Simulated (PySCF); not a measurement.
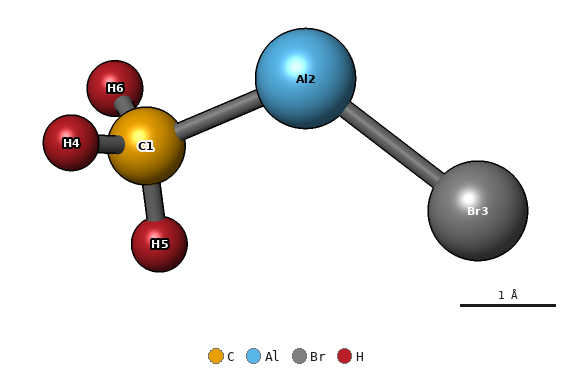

The input geometry (ball-and-stick view, seen at a tilt; atoms are numbered from 1 in the order of the input). Sticks mark near contacts. Bond lengths as drawn: Al–Br 2.29 Å, Al–C 1.96 Å and C–H 1.09 Å.

CH$_{3}$AlBr: single-point calculation

System: CH$_{3}$AlBr, multiplicity 2, SMILES [CH3][Al][Br].
Method: RPA (BLYP)/ccECP-cc-pVTZ, UKS, core potentials ccecp (PySCF 2.14.0).

The geometry comes from this level: PBE0-D4/def2-TZVP.

### Log
```
PySCF version 2.14.0

[INPUT] num. atoms = 6
[INPUT] num. electrons = 17
[INPUT] charge = 0
[INPUT] spin (= nelec alpha-beta = 2S) = 1
[INPUT] symmetry False subgroup None
[INPUT] Mole.unit = bohr
[INPUT] Symbol           X                Y                Z      unit          X                Y                Z       unit  Magmom
[INPUT]  1 C     -0.392100204558   0.512200147639  -0.308599744915 AA   -0.740962000000   0.967918000000  -0.583169000000 Bohr   0.0
[INPUT]  2 Al     1.119899848179  -0.742300157555  -0.306599984235 AA    2.116304000000  -1.402744000000  -0.579390000000 Bohr   0.0
[INPUT]  3 Br     1.361499937242  -2.105699840984   1.514099827909 AA    2.572862000000  -3.979196000000   2.861234000000 Bohr   0.0
[INPUT]  4 H     -0.031399788164   1.541900152685  -0.384000088990 AA   -0.059337000000   2.913769000000  -0.725655000000 Bohr   0.0
[INPUT]  5 H     -0.975800131050   0.403699769021   0.608699845468 AA   -1.843995000000   0.762882000000   1.150276000000 Bohr   0.0
[INPUT]  6 H     -1.039899895786   0.326200178950  -1.169800200814 AA   -1.965126000000   0.616429000000  -2.210602000000 Bohr   0.0

nuclear repulsion = 23.4743937491325
number of shells = 45
number of NR pGTOs = 250
number of NR cGTOs = 129
basis = ccecp-cc-pvtz
ecp = {'C': 'ccecp', 'Al': 'ccecp', 'Br': 'ccecp', 'H': 'ccecp'}

******** <class 'pyscf.dft.uks.UKS'> ********
method = UKS
initial guess = minao
damping factor = 0
level_shift factor = 0
DIIS = <class 'pyscf.scf.diis.CDIIS'>
diis_start_cycle = 1
diis_space = 8
diis_damp = 0
SCF conv_tol = 1e-10
SCF conv_tol_grad = None
SCF max_cycles = 50
direct_scf = True
direct_scf_tol = 1e-13
number electrons alpha = 9  beta = 8
XC library pyscf.dft.libxc version 7.0.0
    S. Lehtola, C. Steigemann, M. J.T. Oliveira, and M. A.L. Marques.,  SoftwareX 7, 1–5 (2018)
XC functionals = blyp
    A. D. Becke.,  Phys. Rev. A 38, 3098 (1988)
    C. Lee, W. Yang, and R. G. Parr.,  Phys. Rev. B 37, 785 (1988)
    B. Miehlich, A. Savin, H. Stoll, and H. Preuss.,  Chem. Phys. Lett. 157, 200 (1989)
radial grids:
    Treutler-Ahlrichs [JCP 102, 346 (1995); DOI:10.1063/1.469408] (M4) radial grids

becke partition: Becke, JCP 88, 2547 (1988); DOI:10.1063/1.454033
pruning grids: <function nwchem_prune>
grids dens level: 4
symmetrized grids: False
atomic radii adjust function: <function treutler_atomic_radii_adjust>
small_rho_cutoff = 0
Set gradient conv threshold to 1e-05
tot grids = 134608
init E= -22.4467500209818
  alpha nocc = 9  HOMO = -0.177384222879456  LUMO = -0.0878133010326447
  beta  nocc = 8  HOMO = -0.319575764217417  LUMO = -0.177384222879456

WARN: HOMO -0.177384222879456 >= LUMO -0.177384222879456

cycle= 1 E= -22.6722318670206  delta_E= -0.225  |g|= 0.527  |ddm|= 3.55
  alpha nocc = 9  HOMO = -0.0997380159435743  LUMO = -0.0412861545523234
  beta  nocc = 8  HOMO = -0.172627420397787  LUMO = -0.0712683415517799
  HOMO = -0.0997380159436  LUMO = -0.0712683415518  gap/eV = 0.77470
cycle= 2 E= -22.2812427930271  delta_E= 0.391  |g|= 0.857  |ddm|= 2.59
  alpha nocc = 9  HOMO = -0.161978554352025  LUMO = -0.0564341513323838
  beta  nocc = 8  HOMO = -0.239033610357996  LUMO = -0.114595070587921
  HOMO = -0.161978554352  LUMO = -0.114595070588  gap/eV = 1.28937
cycle= 3 E= -22.8215651742492  delta_E= -0.54  |g|= 0.0955  |ddm|= 1.79
  alpha nocc = 9  HOMO = -0.170009978850322  LUMO = -0.0584160572485093
  beta  nocc = 8  HOMO = -0.265940899903697  LUMO = -0.117347894748813
  HOMO = -0.17000997885  LUMO = -0.117347894749  gap/eV = 1.43301
cycle= 4 E= -22.8278641618947  delta_E= -0.0063  |g|= 0.0515  |ddm|= 0.379
  alpha nocc = 9  HOMO = -0.171102919285294  LUMO = -0.0583301773942343
  beta  nocc = 8  HOMO = -0.253556998130576  LUMO = -0.116543291194343
  HOMO = -0.171102919285  LUMO = -0.116543291194  gap/eV = 1.48464
cycle= 5 E= -22.829978983818  delta_E= -0.00211  |g|= 0.0129  |ddm|= 0.157
  alpha nocc = 9  HOMO = -0.168664284660163  LUMO = -0.0567455663485108
  beta  nocc = 8  HOMO = -0.253983737706537  LUMO = -0.11392142475638
  HOMO = -0.16866428466  LUMO = -0.113921424756  gap/eV = 1.48963
cycle= 6 E= -22.8301045380872  delta_E= -0.000126  |g|= 0.00539  |ddm|= 0.0427
  alpha nocc = 9  HOMO = -0.169302027401487  LUMO = -0.0575317307619589
  beta  nocc = 8  HOMO = -0.254140501516536  LUMO = -0.114278384195589
  HOMO = -0.169302027401  LUMO = -0.114278384196  gap/eV = 1.49727
cycle= 7 E= -22.8301272131606  delta_E= -2.27e-05  |g|= 0.000555  |ddm|= 0.0113
  alpha nocc = 9  HOMO = -0.169450539979682  LUMO = -0.0576192057052896
  beta  nocc = 8  HOMO = -0.254164474078299  LUMO = -0.11424332750942
  HOMO = -0.16945053998  LUMO = -0.114243327509  gap/eV = 1.50226
cycle= 8 E= -22.8301275368179  delta_E= -3.24e-07  |g|= 0.000215  |ddm|= 0.00265
  alpha nocc = 9  HOMO = -0.169419209485415  LUMO = -0.0576020095642965
  beta  nocc = 8  HOMO = -0.2541600572443  LUMO = -0.114182890724424
  HOMO = -0.169419209485  LUMO = -0.114182890724  gap/eV = 1.50306
cycle= 9 E= -22.8301275758869  delta_E= -3.91e-08  |g|= 7.25e-05  |ddm|= 0.000696
  alpha nocc = 9  HOMO = -0.169415701413745  LUMO = -0.0576009933606424
  beta  nocc = 8  HOMO = -0.254146934603288  LUMO = -0.114172216407377
  HOMO = -0.169415701414  LUMO = -0.114172216407  gap/eV = 1.50325
cycle= 10 E= -22.8301275803693  delta_E= -4.48e-09  |g|= 1.87e-05  |ddm|= 0.000228
  alpha nocc = 9  HOMO = -0.169419267027597  LUMO = -0.057605484273703
  beta  nocc = 8  HOMO = -0.254150472837632  LUMO = -0.114175785690012
  HOMO = -0.169419267028  LUMO = -0.11417578569  gap/eV = 1.50325
cycle= 11 E= -22.8301275806477  delta_E= -2.78e-10  |g|= 9.44e-06  |ddm|= 6.44e-05
  alpha nocc = 9  HOMO = -0.169419631935887  LUMO = -0.0576053986142309
  beta  nocc = 8  HOMO = -0.254149774800094  LUMO = -0.114176165036072
  HOMO = -0.169419631936  LUMO = -0.114176165036  gap/eV = 1.50325
cycle= 12 E= -22.8301275807111  delta_E= -6.33e-11  |g|= 3.69e-06  |ddm|= 2.36e-05
  alpha nocc = 9  HOMO = -0.16941850365506  LUMO = -0.0576047436970907
  beta  nocc = 8  HOMO = -0.254149561238931  LUMO = -0.114175558129329
  HOMO = -0.169418503655  LUMO = -0.114175558129  gap/eV = 1.50324
```

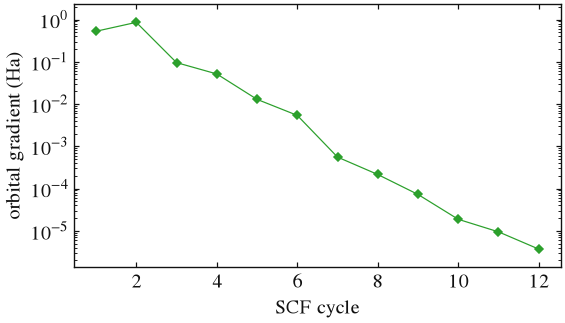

Convergence of the self-consistent field: orbital gradient against the SCF cycle. The residual falls almost steadily, with no more than small rises.

```
Extra cycle  E= -22.8301275807014  delta_E= 9.66e-12  |g|= 5.67e-06  |ddm|= 1.88e-05
converged SCF energy = -22.8301275807014  <S^2> = 0.75256857  2S+1 = 2.0025669
ETB for Br: l = 0, exps = 0.216656 * 2^n , n = 0..7
ETB for Br: l = 1, exps = 0.16781611012057215 * 2^n , n = 0..7
ETB for Br: l = 2, exps = 0.129986 * 2^n , n = 0..7
ETB for Br: l = 3, exps = 0.2511979375711512 * 2^n , n = 0..5
ETB for Br: l = 4, exps = 0.38702026769149955 * 2^n , n = 0..3
ETB for Br: l = 5, exps = 0.7479166451951715 * 2^n , n = 0..1
ETB for Br: l = 6, exps = 1.152314 * 2^n , n = 0..0
ETB for H: l = 0, exps = 0.12611 * 2^n , n = 0..8
ETB for H: l = 1, exps = 0.31521909504343165 * 2^n , n = 0..5
ETB for H: l = 2, exps = 0.787908 * 2^n , n = 0..2
ETB for Al: l = 0, exps = 0.071998 * 2^n , n = 0..7
ETB for Al: l = 1, exps = 0.05635579629461374 * 2^n , n = 0..7
ETB for Al: l = 2, exps = 0.044112 * 2^n , n = 0..6
ETB for Al: l = 3, exps = 0.10049334831718963 * 2^n , n = 0..3
ETB for Al: l = 4, exps = 0.228938 * 2^n , n = 0..2
ETB for C: l = 0, exps = 0.102688 * 2^n , n = 0..7
ETB for C: l = 1, exps = 0.07754749935362197 * 2^n , n = 0..8
ETB for C: l = 2, exps = 0.058562 * 2^n , n = 0..8
ETB for C: l = 3, exps = 0.19644520422754028 * 2^n , n = 0..5
ETB for C: l = 4, exps = 0.658972 * 2^n , n = 0..2

WARN: Even tempered Gaussians are generated as DF auxbasis for  Br C H Al

******** <class 'pyscf.gw.urpa.URPA'> ********
nocc = (np.int64(9), np.int64(8)), nmo = (129, 129)
mem_avail = 1426.30  mem_blk = 0.13  auxlen = 582

******** <class 'pyscf.df.df.DF'> ********
auxbasis = auxmol.basis = {'Br': [[0, [np.float64(27.731968), 1]], [0, [np.float64(13.865984), 1]], [0, [np.float64(6.932992), 1]], [0, [np.float64(3.466496), 1]], [0, [np.float64(1.733248), 1]], [0, [np.float64(0.866624), 1]], [0, [np.float64(0.433312), 1]], [0, [np.float64(0.216656), 1]], [1, [np.float64(21.480462095433236), 1]], [1, [np.float64(10.740231047716618), 1]], [1, [np.float64(5.370115523858309), 1]], [1, [np.float64(2.6850577619291545), 1]], [1, [np.float64(1.3425288809645772), 1]], [1, [np.float64(0.6712644404822886), 1]], [1, [np.float64(0.3356322202411443), 1]], [1, [np.float64(0.16781611012057215), 1]], [2, [np.float64(16.638208), 1]], [2, [np.float64(8.319104), 1]], [2, [np.float64(4.159552), 1]], [2, [np.float64(2.079776), 1]], [2, [np.float64(1.039888), 1]], [2, [np.float64(0.519944), 1]], [2, [np.float64(0.259972), 1]], [2, [np.float64(0.129986), 1]], [3, [np.float64(8.038334002276839), 1]], [3, [np.float64(4.0191670011384195), 1]], [3, [np.float64(2.0095835005692098), 1]], [3, [np.float64(1.0047917502846049), 1]], [3, [np.float64(0.5023958751423024), 1]], [3, [np.float64(0.2511979375711512), 1]], [4, [np.float64(3.0961621415319964), 1]], [4, [np.float64(1.5480810707659982), 1]], [4, [np.float64(0.7740405353829991), 1]], [4, [np.float64(0.38702026769149955), 1]], [5, [np.float64(1.495833290390343), 1]], [5, [np.float64(0.7479166451951715), 1]], [6, [np.float64(1.152314), 1]]], 'H': [[0, [np.float64(32.28416), 1]], [0, [np.float64(16.14208), 1]], [0, [np.float64(8.07104), 1]], [0, [np.float64(4.03552), 1]], [0, [np.float64(2.01776), 1]], [0, [np.float64(1.00888), 1]], [0, [np.float64(0.50444), 1]], [0, [np.float64(0.25222), 1]], [0, [np.float64(0.12611), 1]], [1, [np.float64(10.087011041389813), 1]], [1, [np.float64(5.043505520694906), 1]], [1, [np.float64(2.521752760347453), 1]], [1, [np.float64(1.2608763801737266), 1]], [1, [np.float64(0.6304381900868633), 1]], [1, [np.float64(0.31521909504343165), 1]], [2, [np.float64(3.151632), 1]], [2, [np.float64(1.575816), 1]], [2, [np.float64(0.787908), 1]]], 'Al': [[0, [np.float64(9.215744), 1]], [0, [np.float64(4.607872), 1]], [0, [np.float64(2.303936), 1]], [0, [np.float64(1.151968), 1]], [0, [np.float64(0.575984), 1]], [0, [np.float64(0.287992), 1]], [0, [np.float64(0.143996), 1]], [0, [np.float64(0.071998), 1]], [1, [np.float64(7.213541925710559), 1]], [1, [np.float64(3.6067709628552795), 1]], [1, [np.float64(1.8033854814276398), 1]], [1, [np.float64(0.9016927407138199), 1]], [1, [np.float64(0.45084637035690994), 1]], [1, [np.float64(0.22542318517845497), 1]], [1, [np.float64(0.11271159258922749), 1]], [1, [np.float64(0.05635579629461374), 1]], [2, [np.float64(2.823168), 1]], [2, [np.float64(1.411584), 1]], [2, [np.float64(0.705792), 1]], [2, [np.float64(0.352896), 1]], [2, [np.float64(0.176448), 1]], [2, [np.float64(0.088224), 1]], [2, [np.float64(0.044112), 1]], [3, [np.float64(0.803946786537517), 1]], [3, [np.float64(0.4019733932687585), 1]], [3, [np.float64(0.20098669663437926), 1]], [3, [np.float64(0.10049334831718963), 1]], [4, [np.float64(0.915752), 1]], [4, [np.float64(0.457876), 1]], [4, [np.float64(0.228938), 1]]], 'C': [[0, [np.float64(13.144064), 1]], [0, [np.float64(6.572032), 1]], [0, [np.float64(3.286016), 1]], [0, [np.float64(1.643008), 1]], [0, [np.float64(0.821504), 1]], [0, [np.float64(0.410752), 1]], [0, [np.float64(0.205376), 1]], [0, [np.float64(0.102688), 1]], [1, [np.float64(19.852159834527225), 1]], [1, [np.float64(9.926079917263612), 1]], [1, [np.float64(4.963039958631806), 1]], [1, [np.float64(2.481519979315903), 1]], [1, [np.float64(1.2407599896579515), 1]], [1, [np.float64(0.6203799948289758), 1]], [1, [np.float64(0.3101899974144879), 1]], [1, [np.float64(0.15509499870724394), 1]], [1, [np.float64(0.07754749935362197), 1]], [2, [np.float64(14.991872), 1]], [2, [np.float64(7.495936), 1]], [2, [np.float64(3.747968), 1]], [2, [np.float64(1.873984), 1]], [2, [np.float64(0.936992), 1]], [2, [np.float64(0.468496), 1]], [2, [np.float64(0.234248), 1]], [2, [np.float64(0.117124), 1]], [2, [np.float64(0.058562), 1]], [3, [np.float64(6.286246535281289), 1]], [3, [np.float64(3.1431232676406444), 1]], [3, [np.float64(1.5715616338203222), 1]], [3, [np.float64(0.7857808169101611), 1]], [3, [np.float64(0.39289040845508055), 1]], [3, [np.float64(0.19644520422754028), 1]], [4, [np.float64(2.635888), 1]], [4, [np.float64(1.317944), 1]], [4, [np.float64(0.658972), 1]]]}
Lowest orbital energy difference: ( 9.1125e-02,  1.3997e-01)
E(URPA) = -23.0617229898327  E_corr = -0.692322194888393  E_hf = -22.3694007949443
E = -23.0617275600 Eh
```

This output came from the following input.

### Input file (input.py)
```python
from pyscf import gto, dft
from pyscf.gw.urpa import URPA

mol = gto.Mole()
mol.atom = '''
C     -0.740962     0.967918    -0.583169
Al     2.116304    -1.402744    -0.579390
Br     2.572862    -3.979196     2.861234
H     -0.059337     2.913769    -0.725655
H     -1.843995     0.762882     1.150276
H     -1.965126     0.616429    -2.210602
'''
mol.verbose = 4
mol.charge = 0
mol.spin = 1
mol.ecp = {'C': 'ccecp', 'Al': 'ccecp', 'Br': 'ccecp', 'H': 'ccecp'}
mol.max_memory = 1860
mol.basis = 'ccecp-cc-pvtz'
mol.unit = 'bohr'
mol.build()

calc0 = dft.UKS(mol, xc='blyp')
calc0.grids.level = 4
calc0.conv_tol = 1e-10
calc0.kernel()
if not calc0.converged:
    calc0 = calc0.newton().run(calc0.mo_coeff, calc0.mo_occ)

rpa = URPA(calc0)
rpa.kernel()
e_exx = calc0.to_hf().energy_tot(calc0.make_rdm1())
e_final = e_exx + rpa.e_corr
print('E = %.10f Eh' % e_final)
```

Command:
```bash
OMP_NUM_THREADS=1 python input.py
```

### Results in brief

| quantity | value |
| --- | --- |
| outcome | converged |
| total energy | −23.061728 hartree |
| SCF energy | −22.830128 hartree |
| correlation energy | −0.692322 hartree |
| basis functions | 129 |
| ⟨S²⟩ | 0.753 |
| hardware | 1 thread of Arm Neoverse V2, 24 GiB of memory available, shared host |
| wall time | 34 s |
| peak memory | 0.74 GiB |

### Remarks

Also noted for this run: the logged alpha LUMO, the gap or both are in doubt.
